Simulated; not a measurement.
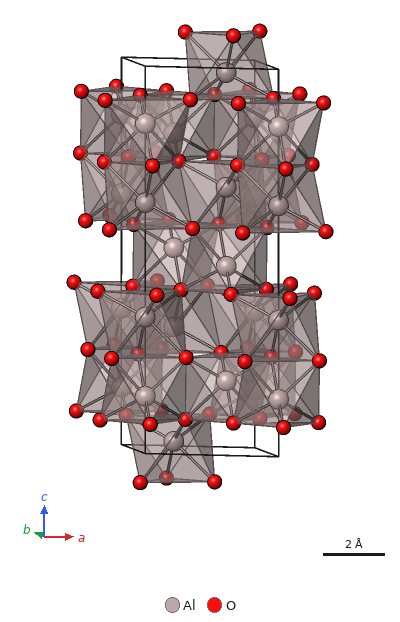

Fig. 1: The structure as given in the input (polyhedral view of the cell 3 times as large as that of the calculation, set on its symmetry axes, seen at an oblique angle; polyhedra are completed across the faces of the cell).

Geometry relaxation of Al₂O₃ (part 1 of 2)

Al₂O₃ (R-3c, 10 atoms in the cell), computed with DFT, PBE, plane-wave PAW, default files, scalar-relativistic, frozen cores, no spin polarisation.

Its volume is 0.98 times that of the source entry. It belongs to a series of runs on one base structure; here: volume scaled by 0.98, ions relaxed.

Input file:
```yaml
crystal:
  lattice:
    - [2.3642746864, 1.3650146266, 4.30279286]
    - [-2.3642746864, 1.3650146266, 4.30279286]
    - [0.0, -2.7300292533, 4.30279286]
  atoms:
    - { symbol: Al, position: [0.3520823946, 0.3520823946, 0.3520823946] }
    - { symbol: Al, position: [0.1479176054, 0.1479176054, 0.1479176054] }
    - { symbol: Al, position: [0.6479176054, 0.6479176054, 0.6479176054] }
    - { symbol: Al, position: [0.8520823946, 0.8520823946, 0.8520823946] }
    - { symbol: O, position: [0.5564629985, 0.9435370015, 0.25] }
    - { symbol: O, position: [0.25, 0.5564629985, 0.9435370015] }
    - { symbol: O, position: [0.9435370015, 0.25, 0.5564629985] }
    - { symbol: O, position: [0.4435370015, 0.0564629985, 0.75] }
    - { symbol: O, position: [0.75, 0.4435370015, 0.0564629985] }
    - { symbol: O, position: [0.0564629985, 0.75, 0.4435370015] }
kpoints:
  mp_grid: { grid: [8, 8, 8] }
scf:
  occupations: { method: fermi_dirac, width: 0.02 }
hamiltonian:
  xc: pbe
  pseudopotentials: { kind: paw, frozen_core: stored }
output:
  forces: true
  stress: true
  populations: true
  efg: { quadrupole_moments_barn: { Al: 0.1466, O: -0.02558 } }
  write_density: true
  write_potential: true
  elf: true
  volumetric_format: npy
relax:
  f_tol: 0.02
  max_steps: 60
```

Launch command:
```bash
dft run input.yaml --threads 4 --pin off --max-ram 8192MiB --backend cpu --events-out ev --progress --plain --runs-dir out
```

Log:
```
Warning: output.stress: scf.convergence.dr2_threshold = 1e-7 eV (the SCF's general default) is looser than the 1e-9 eV advised for a printed stress (1e-10 eV for each atom of the cell: 10). What an SCF threshold leaves in a stress goes as its square root, and in the free energy as the threshold itself, and one threshold admits the most on a small cell: of the crystals measured, under no hybrid functional and no lock of the moments, on runs that ended without the residual-converged pass, on stresses that held no estimate of that error, the worst erred by over 100 MPa in a component at 1e-7 eV an atom and by under 5 at 1e-10. Every solve of this run answers to scf.convergence.dr2_threshold, and the tensor of one is reported: a single SCF on the reported geometry and on this run's grids (its basis.xc_grid and basis.ecutrho_ratio typed), with scf.convergence.dr2_threshold at 1e-9 eV or tighter, prints it and tightens no other solve. Else set scf.convergence.dr2_threshold to 1e-9 eV or tighter. The threshold is an SCF's pass mark: one that does not reach it within its budget of iterations ends unconverged, or closes short of it on a stop that the run arms, and scf.convergence.dr2_threshold's page says what that costs each kind of run
Engine: dft, x86_64-unknown-linux-gnu
Pseudopotentials: kind: paw
Pseudopotential: Al, paw, valence charge 3, recommended cutoff 420 eV (normal), Al.paw
Pseudopotential: O, paw, valence charge 6, recommended cutoff 420 eV (normal), O.paw
Functional definition: PBE
  parameter kappa = 0.804
  parameter beta = 0.06672455060314922
  exchange = pbe_x(kappa = kappa, mu = beta*pi^2/3)
  correlation = pbe_c(beta = beta)
Crystal: 10 atoms, lattice volume = 83.318 Å³
Basis set: ecut = 420 eV, 1593 PW (Γ), exchange–correlation on 72×72×72 points (8 copies of the dense FFT grid, shifted against one another)
Bands: 34, of which v1, the nominal top of the filled ones, is band 24 counted from 1 (23 counted from 0)
Symmetry: 12 space group operations
Space group: R-3c (ITA 167), of the structure as read, at distance tolerance 4.4e-5 Å
k-points: 65 of 512
Non-local potential: Al, projectors of the file, l = 0: 2, l = 1: 2, l = 2: 1
Non-local potential: O, projectors of the file, l = 0: 2, l = 1: 2, l = 2: 1
PAW form: soft (Blöchl's): semilocal exchange-correlation on the pseudo side does not see the compensation charge
PAW one-centre angular grid: Al, 110 points (default); XC on 64 Gauss nodes
PAW one-centre angular grid: O, 110 points (default); XC on 64 Gauss nodes
Initial density: superposition of atomic densities (neutral atoms: chi_scale 0, normalization atom), corrected by the library's trained network
Initial wavefunctions: pseudopotential atomic-orbital guess
Functional: x = pbe(κ = 0.804, μ = 0.2195149727645171), c = pbe(β = 0.06672455060314922)
SCF iter   1: F=—  HF=-5569.442666 eV  |F-HF|=—  |Δ(HF+E_count)|=         —  Δρ=1.73e-3  dr2=1.14e-3  ethr=1.77e-3  ⟨swp⟩=7.6  Hψ=11848  notcnv=0  defer=9
preconditioner: auto → Resta (q_TF=auto, 2.489 Å⁻¹)  ε∞=3.5  [insulator: Δε(μ)=6.469 eV  Ē_g=17.835 eV  σ=0.020 eV  W_gap=1.00  n_scr=20 (ndim 8)  ℏωp=28.2 eV  f_vac=0.000  D(μ)=0.00/eV (n_scr^D=0)  ε∞_Penn≈3.5]
SCF iter   2: F=—  HF=-5569.443685 eV  |F-HF|=—  |Δ(HF+E_count)|=   1.02e-3  Δρ=8.70e-4  dr2=2.20e-4  ethr=2.37e-6  ⟨swp⟩=2.2  Hψ=4663  notcnv=0  defer=239
SCF iter   3: F=—  HF=-5569.444278 eV  |F-HF|=—  |Δ(HF+E_count)|=   5.93e-4  Δρ=2.74e-4  dr2=2.94e-5  ethr=4.59e-7  ⟨swp⟩=2.0  Hψ=3332  notcnv=0  defer=239
iter 4 did not close the SCF: its close was put off for the readings that it lacked (scf_convergence_deferred on its scf_iter line)
SCF iter   4: F=-5569.444339 eV  HF=-5569.444338 eV  |F-HF|=9.21e-7  |Δ(HF+E_count)|=   5.98e-5  Δρ=4.51e-5  dr2=8.73e-7  ethr=6.13e-8  ⟨swp⟩=2.0  Hψ=3409  notcnv=0  defer=239
iter 5 did not close the SCF: its close was put off for the readings that it lacked (scf_convergence_deferred on its scf_iter line)
SCF iter   5: F=-5569.444339 eV  HF=-5569.444339 eV  |F-HF|=2.20e-9  |Δ(HF+E_count)|=   1.04e-6  Δρ=7.26e-6  dr2=1.74e-8  ethr=1.82e-9  ⟨swp⟩=2.0  Hψ=3458  notcnv=0  defer=239
SCF iter   6: F=-5569.444339 eV  HF=-5569.444339 eV  |F-HF|=9.09e-10  |Δ(HF+E_count)|=   3.97e-9  Δρ=1.94e-6  dr2=1.82e-9  ethr=3.62e-11  ⟨swp⟩=5.1  Hψ=11639  notcnv=0
SCF 1 converged in 6 iterations: F = -5569.444339 eV  dr2 = 1.82e-9
  greatest PAW one-centre occupation: 0.860 electrons in one spin orbital (limit 2), on the O atom at site 9 (counted from 0), in its partial waves of l = 0
relax step   1: F+E_penalty+E_count = -5569.44433922 eV  Δ(F+E_penalty+E_count) = +0.000e0 eV  max|allowed force component| = 2.303e-2 eV/Å  Δτ_max = 0.0000 Å  (6 SCF iters, dr2 threshold 1.00e-5 eV, accepted)
Initial density: handed on by an earlier stage of this run
Initial wavefunctions: those handed on with the density
iter 1 solved again at ethr=2.93e-8 eV; its pass at ethr=3.10e-3 eV (dr2=1.40e-5 eV) is discarded
SCF iter   1: F=—  HF=-5569.444424 eV  |F-HF|=—  |Δ(HF+E_count)|=         —  Δρ=1.44e-4  dr2=1.42e-5  ethr=2.93e-8  ⟨swp⟩=2.5  Hψ=6859  notcnv=0  defer=252
preconditioner: auto → Resta (q_TF=auto, 2.489 Å⁻¹)  ε∞=3.5  [insulator: Δε(μ)=6.475 eV  Ē_g=17.843 eV  σ=0.020 eV  W_gap=1.00  n_scr=20 (ndim 8)  ℏωp=28.2 eV  f_vac=0.000  D(μ)=0.00/eV (n_scr^D=0)  ε∞_Penn≈3.5]
SCF iter   2: F=—  HF=-5569.444455 eV  |F-HF|=—  |Δ(HF+E_count)|=   3.05e-5  Δρ=6.97e-5  dr2=3.57e-6  ethr=2.93e-8  ⟨swp⟩=2.0  Hψ=3128  notcnv=0  defer=252
SCF iter   3: F=-5569.444454 eV  HF=-5569.444454 eV  |F-HF|=3.91e-8  |Δ(HF+E_count)|=   1.05e-6  Δρ=1.24e-5  dr2=8.86e-8  ethr=2.08e-10  ⟨swp⟩=6.5  Hψ=13344  notcnv=0
SCF 2 converged in 3 iterations: F = -5569.444454 eV  dr2 = 8.86e-8
relax step   2: F+E_penalty+E_count = -5569.44445392 eV  Δ(F+E_penalty+E_count) = -1.147e-4 eV  max|allowed force component| = 7.682e-3 eV/Å  Δτ_max = 0.0009 Å  (3 SCF iters, accepted)
```

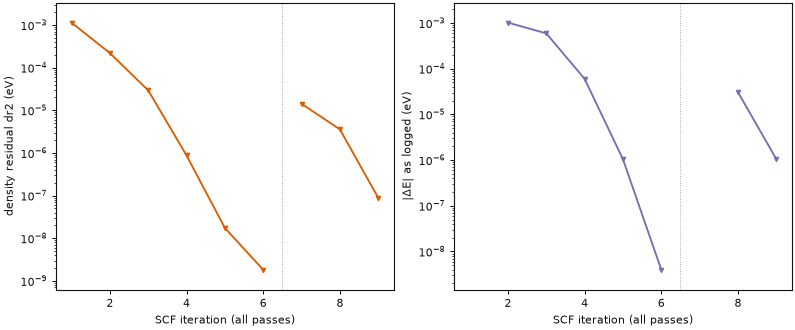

Fig. 2: Convergence of the self-consistent field: density residual dr2 and size of the energy change against the SCF iteration. The dotted lines part the SCF passes of the relaxation: geometry steps, rejected trials and re-solves on a re-selected basis. The passes take 6 and 3 iterations.

```
NSCF: frozen V_eff on 65 k-points
the band table was solved once a step of the walk had ended and its energy, with any forces and stress, was formed, with the checks that follow a solve (11242 applications of the Hamiltonian). They found nothing against the state; the energy, forces and stress were not computed again (output.eigenvalues in the input reference)
SCF converged after 3 iterations
Free energy (F): -5569.444454 eV
Harris-Foulkes:  -5569.444454 eV  (|F-HF|=3.91e-8)
Internal energy: -5569.444454 eV  (E = F + TS)
E sigma→0 (E₀):  -5569.444454 eV
Fermi energy:    11.268232 eV
--- Per-component energies (eV) ---
  E_band       = 76.592876
  E_kinetic    = 1189.247245
  E_local      = -1960.124166  (includes V_loc(G=0)·N_el)
  E_nonlocal   = 325.393271
  E_hartree    = 727.926914
  E_xc         = -615.116176
  E_vxc        = -699.084106  (∫ρ·V_xc dr)
  E_paw        = -2822.997069  (= ΣΔE_a)
  E_vpaw       = -234.720551  (= ΣTr[D̂ρ^β])
  E_aug_tail   = 0.015259  (compensation charges beyond the density's cutoff)
  E_ewald      = -2413.789731
  E_smearing   = -0.000000  (= −TS)
  E_closure    = -0.000000  (closes the sum)
  Σ components = -5569.444454   (vs F -5569.444454, Δ=0.00e0)
--- Forces (eV/Å), atoms counted from 1 ---
  atom   1  Al     0.00000000     0.00000000    -0.00768212
  atom   2  Al     0.00000000    -0.00000000     0.00768212
  atom   3  Al    -0.00000000    -0.00000000     0.00768212
  atom   4  Al    -0.00000000     0.00000000    -0.00768212
  atom   5  O      0.00402262     0.00000000    -0.00000000
  atom   6  O     -0.00201131     0.00348369     0.00000000
  atom   7  O     -0.00201131    -0.00348369    -0.00000000
  atom   8  O     -0.00402262     0.00000000     0.00000000
  atom   9  O      0.00201131    -0.00348369    -0.00000000
  atom  10  O      0.00201131     0.00348369     0.00000000
  max |Σ_I F_I| component: 1.13e-17 eV/Å
--- Stress (GPa, compression-positive) ---
       13.078026       0.000000       0.000000
        0.000000      13.078026       0.000000
        0.000000       0.000000      12.238680
  P = ⅓ Tr σ = 12.7982 GPa (127.982 kbar)
--- PAW observables at the nuclei: V_zz in 10²¹ V/m², potentials from the cell's mean, atoms counted from 1 ---
  atom   1  Al V_zz =    +0.596230   η = 0.0000   by run symmetry: allowed   C_q = +2.1135 MHz
            electrostatic potential = -1232.016746 V   contact ρ = none
  atom   2  Al V_zz =    +0.596230   η = 0.0000   by run symmetry: allowed   C_q = +2.1135 MHz
            electrostatic potential = -1232.016746 V   contact ρ = none
  atom   3  Al V_zz =    +0.596230   η = 0.0000   by run symmetry: allowed   C_q = +2.1135 MHz
            electrostatic potential = -1232.016746 V   contact ρ = none
  atom   4  Al V_zz =    +0.596230   η = 0.0000   by run symmetry: allowed   C_q = +2.1135 MHz
            electrostatic potential = -1232.016746 V   contact ρ = none
  atom   5  O  V_zz =    -3.901056   η = 0.5040   by run symmetry: allowed   C_q = +2.4129 MHz
            electrostatic potential = -625.828078 V   contact ρ = none
  atom   6  O  V_zz =    -3.901056   η = 0.5040   by run symmetry: allowed   C_q = +2.4129 MHz
            electrostatic potential = -625.828078 V   contact ρ = none
  atom   7  O  V_zz =    -3.901056   η = 0.5040   by run symmetry: allowed   C_q = +2.4129 MHz
            electrostatic potential = -625.828078 V   contact ρ = none
  atom   8  O  V_zz =    -3.901056   η = 0.5040   by run symmetry: allowed   C_q = +2.4129 MHz
            electrostatic potential = -625.828078 V   contact ρ = none
  atom   9  O  V_zz =    -3.901056   η = 0.5040   by run symmetry: allowed   C_q = +2.4129 MHz
            electrostatic potential = -625.828078 V   contact ρ = none
  atom  10  O  V_zz =    -3.901056   η = 0.5040   by run symmetry: allowed   C_q = +2.4129 MHz
            electrostatic potential = -625.828078 V   contact ρ = none
--- Band table (eV; the first three rows and the last of 65) ---
  k-point 0: bands = ["-11.3649", "-8.9612", "-8.6718", "-8.6718", "-8.3542", "-8.3542", "1.0056", "2.0251", "2.3670", "2.3670", "3.5076", "3.5766", "3.5766", "4.6154", "5.0264", "6.5550", "6.5550", "6.6767", "6.6767", "7.4944", "7.4944", "7.9673", "7.9673", "8.0148", "14.4906", "17.3283", "19.0448", "19.7346", "19.7346", "19.9058", "20.5522", "20.5522", "20.5879", "21.8876"]
  k-point 1: bands = ["-11.2817", "-8.9903", "-8.7358", "-8.6905", "-8.3949", "-8.3582", "1.0976", "1.8132", "2.2615", "2.8004", "3.0391", "3.5101", "4.2283", "4.9623", "5.2059", "6.2223", "6.5285", "6.5941", "6.7614", "7.3221", "7.3611", "7.7382", "7.9475", "7.9819", "14.8605", "17.6299", "18.7175", "19.5767", "19.6076", "19.7995", "20.4847", "20.7174", "21.0302", "21.4379"]
```

Time and hardware: the run behind this (10 atoms in its input) took 3.3 s (wall time) on 4 threads of Intel Xeon 6975P-C (Granite Rapids), with a peak memory of 0.49 GiB. The host was shared with other jobs. The program was a development build.
